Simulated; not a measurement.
# How fast a defect catches an electron: V_Cl in AlClO

A Cl vacancy (V_Cl) in AlClO (Pmmn), in a supercell of 48 atoms. It takes up an electron and goes from charge +1 to 0, without light: the energy goes into the lattice (LDA curves).

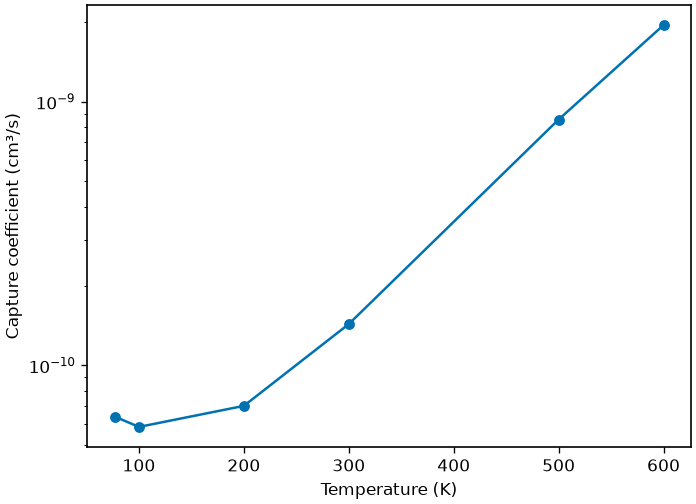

At 300 K the coefficient is 1.4 × 10⁻¹⁰ cm³/s. With 1 × 10¹⁶ such defects per cm³ a free electron would last about 7.0 × 10⁻⁷ s if nothing else caught it; capture with light isn't counted. From 77 to 600 K it changes by a factor of 31, upwards, as is usual for capture by vibrations. The rate allows for one effective coordinate of the defect and for a long-range polar vibration of the host, which can carry much of it. In LDA each capture sets 2.33 eV free, which goes into vibrations; as the gap is too small there, the true figure may well be larger. Such rates depend exponentially on the curves, so errors of a power of ten or more are common, and a semilocal functional misplaces the level. Whether AlClO takes this structure at room conditions isn't tested here.

Values given without a source come from calculations.

Wall times in the study that this comes from, which may hold more runs than are used here, all on 4 threads of Intel Xeon Platinum 8488C (Sapphire Rapids), shared host:

| run | level | formula | atoms | charge | k-mesh | cutoff | runs | wall time |
| --- | --- | --- | --- | --- | --- | --- | --- | --- |
| cell relaxation | LDA | AlClO | 6 | 0 | 9×8×4 | 420 eV | 1 | 16 s |
| SCF | LDA | AlClO; Al16Cl15O16 | 6 to 48 | 0 to +1 | 1×1×1 to 9×8×4 | 420 eV | 4 | 0.48 to 2.9 s each |
| relaxation of atoms | LDA | AlClO; Al16Cl15O16 | 12 to 48 | 0 to +1 | 1×1×1 to 2×2×1 | 420 eV | 4 | 1.2 to 8.8 s each |
| relaxation of atoms | LDA, spin-polarised | Al16Cl15O16 | 47 | 0 | 1×1×1 | 420 eV | 1 | 14 s |
| SCF | LDA, spin-polarised | Al16Cl15O16 | 47 | 0 | 1×1×1 | 420 eV to 820 eV | 2 | 5.1 to 15 s each |
| SCF and fields at the nuclei | LDA, spin-polarised | Al16Cl15O16 | 47 | 0 | 1×1×1 | 420 eV | 1 | 9 s |
| SCF and bands | LDA | AlClO | 6 | 0 | 9×8×4 | 420 eV | 2 | 3.7 to 3.9 s each |
| SCF, from a saved state | LDA | Al16Cl15O16 | 47 | +1 | 1×1×1 | 420 eV | 9 | 1.2 to 3.4 s each |
| SCF, from a saved state | LDA, spin-polarised | Al16Cl15O16 | 47 | 0 | 1×1×1 | 420 eV to 820 eV | 13 | 2.1 to 13 s each |
| SCF and states at listed k-points, from a saved state | LDA | AlClO | 6 | 0 | 9×8×4 | 420 eV | 1 | 0.93 s |
| capture-carriers (post-processing) | LDA | Al16Cl15O16 | 47 | 0 | – | – | 1 | 0.38 s |

Each time is that of one step. Some steps read the files of earlier runs, which need not all be listed here.
